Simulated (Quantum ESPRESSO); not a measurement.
Band-structure run, with input and output: Y (part 1 of 2)

System: Y (2 atoms in the cell).
Method: Kohn-Sham DFT of a periodic cell, optB88-vdW, GBRV 1.5 PBE, spin-polarised (Quantum ESPRESSO 7.5).

The structure derives from an entry of the Crystallography Open Database. The geometry was changed: volume scaled by 1.08.

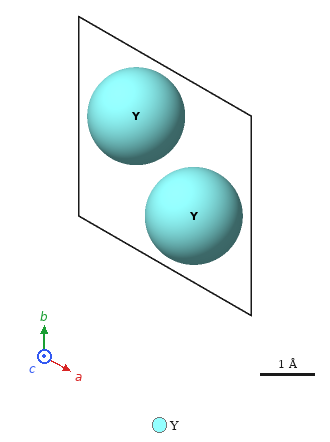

**Figure 1.** The structure (spheres-only view of the cell of the calculation, along the c axis).

### Input file
```
&CONTROL
  calculation = 'scf'
  prefix = 'pwscf'
  outdir = './tmp'
  pseudo_dir = './pseudo'
  tprnfor = .true.
  tstress = .true.
  disk_io = 'low'
/
&SYSTEM
  ibrav = 0
  nat = 2
  ntyp = 1
  ecutwfc = 45
  ecutrho = 360
  nbnd = 21
  input_dft = 'vdw-df-obk8'
  occupations = 'smearing'
  smearing = 'fd'
  degauss = 0.00367493
  nspin = 2
  starting_magnetization(1) = 0.0455
/
&ELECTRONS
  conv_thr = 4d-10
  electron_maxstep = 120
  mixing_beta = 0.3
/
ATOMIC_SPECIES
Y     88.9058 y_pbe_v1.4.uspp.F.UPF
CELL_PARAMETERS angstrom
   3.7421797607    0.0000000000    0.0000000000
  -1.8710898804    3.2408227384    0.0000000000
   0.0000000000    0.0000000000    5.8795128960
ATOMIC_POSITIONS crystal
Y      0.6666666667    0.3333333333    0.7500000000
Y      0.3333333333    0.6666666667    0.2500000000
K_POINTS automatic
8 8 5 0 0 0
```

### File bands.in
```
&CONTROL
  calculation = 'bands'
  prefix = 'pwscf'
  outdir = './tmp'
  pseudo_dir = './pseudo'
  disk_io = 'low'
  verbosity = 'high'
/
&SYSTEM
  ibrav = 0
  nat = 2
  ntyp = 1
  ecutwfc = 45
  ecutrho = 360
  nbnd = 21
  input_dft = 'vdw-df-obk8'
  occupations = 'smearing'
  smearing = 'fd'
  degauss = 0.00367493
  nspin = 2
  starting_magnetization(1) = 0.0455
/
&ELECTRONS
  conv_thr = 1d-08
  electron_maxstep = 120
  mixing_beta = 0.3
  diago_full_acc = .true.
/
ATOMIC_SPECIES
Y     88.9058 y_pbe_v1.4.uspp.F.UPF
CELL_PARAMETERS angstrom
   3.7421797607    0.0000000000    0.0000000000
  -1.8710898804    3.2408227384    0.0000000000
   0.0000000000    0.0000000000    5.8795128960
ATOMIC_POSITIONS crystal
Y      0.6666666667    0.3333333333    0.7500000000
Y      0.3333333333    0.6666666667    0.2500000000
K_POINTS crystal
60
 0.0000000000  0.0000000000  0.0000000000 1
 0.0714285714  0.0000000000  0.0000000000 1
 0.1428571429  0.0000000000  0.0000000000 1
 0.2142857143  0.0000000000  0.0000000000 1
 0.2857142857  0.0000000000  0.0000000000 1
 0.3571428571  0.0000000000  0.0000000000 1
 0.4285714286  0.0000000000  0.0000000000 1
 0.5000000000  0.0000000000  0.0000000000 1
 0.4583333333  0.0833333333  0.0000000000 1
 0.4166666667  0.1666666667  0.0000000000 1
 0.3750000000  0.2500000000  0.0000000000 1
 0.3333333333  0.3333333333  0.0000000000 1
 0.2962962963  0.2962962963  0.0000000000 1
 0.2592592593  0.2592592593  0.0000000000 1
 0.2222222222  0.2222222222  0.0000000000 1
 0.1851851852  0.1851851852  0.0000000000 1
 0.1481481481  0.1481481481  0.0000000000 1
 0.1111111111  0.1111111111  0.0000000000 1
 0.0740740741  0.0740740741  0.0000000000 1
 0.0370370370  0.0370370370  0.0000000000 1
 0.0000000000  0.0000000000  0.0000000000 1
 0.0000000000  0.0000000000  0.1250000000 1
 0.0000000000  0.0000000000  0.2500000000 1
 0.0000000000  0.0000000000  0.3750000000 1
 0.0000000000  0.0000000000  0.5000000000 1
 0.0625000000  0.0000000000  0.5000000000 1
 0.1250000000  0.0000000000  0.5000000000 1
 0.1875000000  0.0000000000  0.5000000000 1
 0.2500000000  0.0000000000  0.5000000000 1
 0.3125000000  0.0000000000  0.5000000000 1
 0.3750000000  0.0000000000  0.5000000000 1
 0.4375000000  0.0000000000  0.5000000000 1
 0.5000000000  0.0000000000  0.5000000000 1
 0.4666666667  0.0666666667  0.5000000000 1
 0.4333333333  0.1333333333  0.5000000000 1
 0.4000000000  0.2000000000  0.5000000000 1
 0.3666666667  0.2666666667  0.5000000000 1
 0.3333333333  0.3333333333  0.5000000000 1
 0.3030303030  0.3030303030  0.5000000000 1
 0.2727272727  0.2727272727  0.5000000000 1
 0.2424242424  0.2424242424  0.5000000000 1
 0.2121212121  0.2121212121  0.5000000000 1
 0.1818181818  0.1818181818  0.5000000000 1
 0.1515151515  0.1515151515  0.5000000000 1
 0.1212121212  0.1212121212  0.5000000000 1
 0.0909090909  0.0909090909  0.5000000000 1
 0.0606060606  0.0606060606  0.5000000000 1
 0.0303030303  0.0303030303  0.5000000000 1
 0.0000000000  0.0000000000  0.5000000000 1
 0.5000000000  0.0000000000  0.5000000000 1
 0.5000000000  0.0000000000  0.3750000000 1
 0.5000000000  0.0000000000  0.2500000000 1
 0.5000000000  0.0000000000  0.1250000000 1
 0.5000000000  0.0000000000  0.0000000000 1
 0.3333333333  0.3333333333  0.0000000000 1
 0.3333333333  0.3333333333  0.1000000000 1
 0.3333333333  0.3333333333  0.2000000000 1
 0.3333333333  0.3333333333  0.3000000000 1
 0.3333333333  0.3333333333  0.4000000000 1
 0.3333333333  0.3333333333  0.5000000000 1
```

Machine: 1 thread of Arm Neoverse V2, 24 GiB of memory available, shared host.

Run as:
```bash
OMP_NUM_THREADS=1 pw.x -in pw.in > pw.out
OMP_NUM_THREADS=1 pw.x -in bands.in > bands.out
```

### Log
```
This program is part of the open-source Quantum ESPRESSO suite
     for quantum simulation of materials; please cite
         "P. Giannozzi et al., J. Phys.:Condens. Matter 21 395502 (2009);
         "P. Giannozzi et al., J. Phys.:Condens. Matter 29 465901 (2017);
         "P. Giannozzi et al., J. Chem. Phys. 152 154105 (2020);
          URL
     in publications or presentations arising from this work. More details at

     IMPORTANT: XC functional enforced from input :
     Exchange-correlation= VDW-DF-OBK8
                           (   1   4  23   0   1   0   0)
     Any further DFT definition will be discarded
     Please, verify this is what you really want

     Message from routine setup:
     using ibrav=0 with symmetry is DISCOURAGED, use correct ibrav instead

     G-vector sticks info
     --------------------
     sticks:   dense  smooth     PW     G-vecs:    dense   smooth      PW
     Sum        1237     625    187                55543    19619    3211

     Using Slab Decomposition

     bravais-lattice index     =            0
     lattice parameter (alat)  =       7.0717  a.u.
     unit-cell volume          =     481.1914 (a.u.)^3
     number of atoms/cell      =            2
     number of atomic types    =            1
     number of electrons       =        22.00
     number of Kohn-Sham states=           21
     kinetic-energy cutoff     =      45.0000  Ry
     charge density cutoff     =     360.0000  Ry
     scf convergence threshold =      4.0E-10
     mixing beta               =       0.3000
     number of iterations used =            8  plain     mixing
     Exchange-correlation= VDW-DF-OBK8
                           (   1   4  23   0   1   0   0)

     celldm(1)=   7.071695  celldm(2)=   0.000000  celldm(3)=   0.000000
     celldm(4)=   0.000000  celldm(5)=   0.000000  celldm(6)=   0.000000

     crystal axes: (cart. coord. in units of alat)
               a(1) = (   1.000000   0.000000   0.000000 )
               a(2) = (  -0.500000   0.866025   0.000000 )
               a(3) = (   0.000000   0.000000   1.571147 )

     reciprocal axes: (cart. coord. in units 2 pi/alat)
               b(1) = (  1.000000  0.577350 -0.000000 )
               b(2) = (  0.000000  1.154701  0.000000 )
               b(3) = (  0.000000 -0.000000  0.636478 )

     PseudoPot. # 1 for Y  read from file:
     y_pbe_v1.4.uspp.F.UPF
     Pseudo is Ultrasoft + core correction, Zval = 11.0
     Generated by new atomic code, or converted to UPF format
     Using radial grid of  885 points,  6 beta functions with:
                l(1) =   0
                l(2) =   0
                l(3) =   1
                l(4) =   1
                l(5) =   2
                l(6) =   2
     Q(r) pseudized with  8 coefficients,  rinner =    1.200   1.200   1.200
                                                       1.200   1.200

     atomic species   valence    mass     pseudopotential
     Y                11.00    88.90580     Y ( 1.00)

     Starting magnetic structure
     atomic species   magnetization
     Y               0.045

     24 Sym. Ops., with inversion, found (12 have fractional translation)

   Cartesian axes

     site n.     atom                  positions (alat units)
         1        Y      tau(   1) = (   0.5000000   0.2886751   1.1783599  )
         2        Y      tau(   2) = (  -0.0000000   0.5773503   0.3927866  )

     number of k points=    30  Fermi-Dirac smearing, width (Ry)=  0.0037
                       cart. coord. in units 2pi/alat
        k(    1) = (   0.0000000   0.0000000   0.0000000), wk =   0.0031250
        k(    2) = (   0.0000000   0.0000000   0.1272956), wk =   0.0062500
        k(    3) = (   0.0000000   0.0000000   0.2545911), wk =   0.0062500
        k(    4) = (   0.0000000   0.1443376   0.0000000), wk =   0.0187500
        k(    5) = (   0.0000000   0.1443376   0.1272956), wk =   0.0375000
        k(    6) = (   0.0000000   0.1443376   0.2545911), wk =   0.0375000
        k(    7) = (   0.0000000   0.2886751   0.0000000), wk =   0.0187500
        k(    8) = (   0.0000000   0.2886751   0.1272956), wk =   0.0375000
        k(    9) = (   0.0000000   0.2886751   0.2545911), wk =   0.0375000
        k(   10) = (   0.0000000   0.4330127   0.0000000), wk =   0.0187500
        k(   11) = (   0.0000000   0.4330127   0.1272956), wk =   0.0375000
        k(   12) = (   0.0000000   0.4330127   0.2545911), wk =   0.0375000
        k(   13) = (   0.0000000  -0.5773503   0.0000000), wk =   0.0093750
        k(   14) = (   0.0000000  -0.5773503   0.1272956), wk =   0.0187500
        k(   15) = (   0.0000000  -0.5773503   0.2545911), wk =   0.0187500
        k(   16) = (   0.1250000   0.2165064   0.0000000), wk =   0.0187500
        k(   17) = (   0.1250000   0.2165064   0.1272956), wk =   0.0375000
        k(   18) = (   0.1250000   0.2165064   0.2545911), wk =   0.0375000
        k(   19) = (   0.1250000   0.3608439   0.0000000), wk =   0.0375000
        k(   20) = (   0.1250000   0.3608439   0.1272956), wk =   0.0750000
        k(   21) = (   0.1250000   0.3608439   0.2545911), wk =   0.0750000
        k(   22) = (   0.1250000   0.5051815   0.0000000), wk =   0.0375000
        k(   23) = (   0.1250000   0.5051815   0.1272956), wk =   0.0750000
        k(   24) = (   0.1250000   0.5051815   0.2545911), wk =   0.0750000
        k(   25) = (   0.2500000   0.4330127   0.0000000), wk =   0.0187500
        k(   26) = (   0.2500000   0.4330127   0.1272956), wk =   0.0375000
        k(   27) = (   0.2500000   0.4330127   0.2545911), wk =   0.0375000
        k(   28) = (   0.2500000   0.5773503   0.0000000), wk =   0.0187500
        k(   29) = (   0.2500000   0.5773503   0.1272956), wk =   0.0375000
        k(   30) = (   0.2500000   0.5773503   0.2545911), wk =   0.0375000

     Dense  grid:    55543 G-vectors     FFT dimensions: (  45,  45,  72)

     Smooth grid:    19619 G-vectors     FFT dimensions: (  32,  32,  48)

     Check: negative core charge=   -0.000001
     Generating pointlists ...
     new r_m :   0.4022 (alat units)  2.8439 (a.u.) for type    1

     Initial potential from superposition of free atoms

     starting charge      21.9911, renormalised to      22.0000

     %%%%%%%%%%%%%%%%%%%%%%%%%%%%%%%%%%%%%%%%%%%%%%%%%%%%%%%%%%%%%%%%%%%%%%%%
     %                                                                      %
     % You are using vdW-DF, which was implemented by the Thonhauser group. %
     % Please cite the following two papers that made this development      %
     % possible and the two reviews that describe the various versions:     %
     %                                                                      %
     %   T. Thonhauser et al., PRL 115, 136402 (2015).                      %
     %   T. Thonhauser et al., PRB 76, 125112 (2007).                       %
     %   K. Berland et al., Rep. Prog. Phys. 78, 066501 (2015).             %
     %   D.C. Langreth et al., J. Phys.: Condens. Matter 21, 084203 (2009). %
     %                                                                      %
     % If you are calculating stress with vdW-DF, please also cite:         %
     %                                                                      %
     %   R. Sabatini et al., J. Phys.: Condens. Matter 24, 424209 (2012).   %
     %   C.M. Frostenson et al., Electr. Struct. 4, 014001 (2022).          %
     %                                                                      %
     %%%%%%%%%%%%%%%%%%%%%%%%%%%%%%%%%%%%%%%%%%%%%%%%%%%%%%%%%%%%%%%%%%%%%%%%

     %%%%%%%%%%%%%%%%%%%%%%%%%%%%%%%%%%%%%%%%%%%%%%%%%%%%%%%%%%%%%%%%%%%%%%%%
     %                                                                      %
     %  vdW-DF NEWS:                                                        %
     %                                                                      %
     %  * vdW-DF3 is now available. DOI: 10.1021/acs.jctc.0c00471           %
     %    use with input_dft = 'vdW-DF3-opt1' or 'vdW-DF3-opt2'             %
     %                                                                      %
     %  * Unscreened and range-separated hybrid vdW-DF-cx functionals       %
     %    DOI: 10.1063/1.4986522 and 10.1088/1361-648X/ac2ad2               %
     %    use with input_dft = 'vdW-DF-cx0'    and 'vdW-DF-ahcx'            %
     %  * Unscreened and range-separated hybrid vdW-DF2-b86r functionals    %
     %    DOI: 10.1063/1.4986522 and DOI: 10.1103/PhysRevX.12.041003        %
     %    use with input_dft = 'vdW-DF2-br0' and 'vdW-DF2-ahbr'             %
     %                                                                      %
     %%%%%%%%%%%%%%%%%%%%%%%%%%%%%%%%%%%%%%%%%%%%%%%%%%%%%%%%%%%%%%%%%%%%%%%%

     Starting wfcs are   26 randomized atomic wfcs

     Self-consistent Calculation

     iteration #  1     ecut=    45.00 Ry     beta= 0.30
     Davidson diagonalization with overlap
     ethr =  1.00E-02,  avg # of iterations =  2.1

     Threshold (ethr) on eigenvalues was too large:
     Diagonalizing with lowered threshold

     Davidson diagonalization with overlap
     ethr =  4.71E-05,  avg # of iterations =  5.8

     total energy              =    -186.23897399 Ry
     estimated scf accuracy    <       0.01272339 Ry

     total magnetization       =     0.48 Bohr mag/cell
     absolute magnetization    =     0.48 Bohr mag/cell

     iteration #  2     ecut=    45.00 Ry     beta= 0.30
     Davidson diagonalization with overlap
     ethr =  5.78E-05,  avg # of iterations =  1.0

     total energy              =    -186.24071780 Ry
     estimated scf accuracy    <       0.00521656 Ry

     total magnetization       =     0.47 Bohr mag/cell
     absolute magnetization    =     0.47 Bohr mag/cell

     iteration #  3     ecut=    45.00 Ry     beta= 0.30
     Davidson diagonalization with overlap
     ethr =  2.37E-05,  avg # of iterations =  2.5

     total energy              =    -186.24174573 Ry
     estimated scf accuracy    <       0.00035212 Ry

     total magnetization       =     0.44 Bohr mag/cell
     absolute magnetization    =     0.44 Bohr mag/cell

     iteration #  4     ecut=    45.00 Ry     beta= 0.30
     Davidson diagonalization with overlap
     ethr =  1.60E-06,  avg # of iterations =  3.2

     total energy              =    -186.24185046 Ry
     estimated scf accuracy    <       0.00004670 Ry

     total magnetization       =     0.43 Bohr mag/cell
     absolute magnetization    =     0.43 Bohr mag/cell

     iteration #  5     ecut=    45.00 Ry     beta= 0.30
     Davidson diagonalization with overlap
     ethr =  2.12E-07,  avg # of iterations =  2.6

     total energy              =    -186.24186717 Ry
     estimated scf accuracy    <       0.00000213 Ry

     total magnetization       =     0.42 Bohr mag/cell
     absolute magnetization    =     0.42 Bohr mag/cell

     iteration #  6     ecut=    45.00 Ry     beta= 0.30
     Davidson diagonalization with overlap
     ethr =  9.66E-09,  avg # of iterations =  4.1

     total energy              =    -186.24187027 Ry
     estimated scf accuracy    <       0.00000051 Ry

     total magnetization       =     0.42 Bohr mag/cell
     absolute magnetization    =     0.42 Bohr mag/cell

     iteration #  7     ecut=    45.00 Ry     beta= 0.30
     Davidson diagonalization with overlap
     ethr =  2.31E-09,  avg # of iterations =  3.5

     total energy              =    -186.24187126 Ry
     estimated scf accuracy    <       0.00000020 Ry

     total magnetization       =     0.42 Bohr mag/cell
     absolute magnetization    =     0.42 Bohr mag/cell

     iteration #  8     ecut=    45.00 Ry     beta= 0.30
     Davidson diagonalization with overlap
     ethr =  9.14E-10,  avg # of iterations =  3.7

     total energy              =    -186.24187208 Ry
     estimated scf accuracy    <       0.00000004 Ry

     total magnetization       =     0.42 Bohr mag/cell
     absolute magnetization    =     0.42 Bohr mag/cell

     iteration #  9     ecut=    45.00 Ry     beta= 0.30
     Davidson diagonalization with overlap
     ethr =  1.62E-10,  avg # of iterations =  4.0

     total energy              =    -186.24187236 Ry
     estimated scf accuracy    <       0.00000006 Ry

     total magnetization       =     0.43 Bohr mag/cell
     absolute magnetization    =     0.43 Bohr mag/cell

     iteration # 10     ecut=    45.00 Ry     beta= 0.30
     Davidson diagonalization with overlap
     ethr =  1.62E-10,  avg # of iterations =  1.0

     total energy              =    -186.24187229 Ry
     estimated scf accuracy    <       0.00000006 Ry

     total magnetization       =     0.43 Bohr mag/cell
     absolute magnetization    =     0.43 Bohr mag/cell

     iteration # 11     ecut=    45.00 Ry     beta= 0.30
     Davidson diagonalization with overlap
     ethr =  1.62E-10,  avg # of iterations =  1.3

     total energy              =    -186.24187246 Ry
     estimated scf accuracy    <       0.00000004 Ry

     total magnetization       =     0.43 Bohr mag/cell
     absolute magnetization    =     0.43 Bohr mag/cell

     iteration # 12     ecut=    45.00 Ry     beta= 0.30
     Davidson diagonalization with overlap
     ethr =  1.62E-10,  avg # of iterations =  2.0

     total energy              =    -186.24187116 Ry
     estimated scf accuracy    <       0.00000003 Ry

     total magnetization       =     0.43 Bohr mag/cell
     absolute magnetization    =     0.43 Bohr mag/cell

     iteration # 13     ecut=    45.00 Ry     beta= 0.30
     Davidson diagonalization with overlap
     ethr =  1.44E-10,  avg # of iterations =  5.0

     total energy              =    -186.24187368 Ry
     estimated scf accuracy    <       0.00000020 Ry

     total magnetization       =     0.45 Bohr mag/cell
     absolute magnetization    =     0.45 Bohr mag/cell

     iteration # 14     ecut=    45.00 Ry     beta= 0.30
     Davidson diagonalization with overlap
     ethr =  1.44E-10,  avg # of iterations =  2.2

     total energy              =    -186.24187338 Ry
     estimated scf accuracy    <       0.00000008 Ry

     total magnetization       =     0.44 Bohr mag/cell
     absolute magnetization    =     0.44 Bohr mag/cell

     iteration # 15     ecut=    45.00 Ry     beta= 0.30
     Davidson diagonalization with overlap
     ethr =  1.44E-10,  avg # of iterations =  3.7

     total energy              =    -186.24186077 Ry
     estimated scf accuracy    <       0.00000034 Ry

     total magnetization       =     0.44 Bohr mag/cell
     absolute magnetization    =     0.44 Bohr mag/cell

     iteration # 16     ecut=    45.00 Ry     beta= 0.30
     Davidson diagonalization with overlap
     ethr =  1.44E-10,  avg # of iterations =  6.0

     total energy              =    -186.24187561 Ry
     estimated scf accuracy    <       0.00000012 Ry

     total magnetization       =     0.48 Bohr mag/cell
     absolute magnetization    =     0.48 Bohr mag/cell

     iteration # 17     ecut=    45.00 Ry     beta= 0.30
     Davidson diagonalization with overlap
     ethr =  1.44E-10,  avg # of iterations =  4.6

     total energy              =    -186.24185339 Ry
     estimated scf accuracy    <       0.00000012 Ry

     total magnetization       =     0.49 Bohr mag/cell
     absolute magnetization    =     0.49 Bohr mag/cell

     iteration # 18     ecut=    45.00 Ry     beta= 0.30
     Davidson diagonalization with overlap
     ethr =  1.44E-10,  avg # of iterations =  6.3

     total energy              =    -186.24187776 Ry
     estimated scf accuracy    <       0.00000005 Ry

     total magnetization       =     0.54 Bohr mag/cell
     absolute magnetization    =     0.54 Bohr mag/cell
```

The optB88-vdW band structure behind this (2 atoms in its input) needed 4.3 min of wall time on one thread of Arm Neoverse V2. The machine was shared with other jobs.
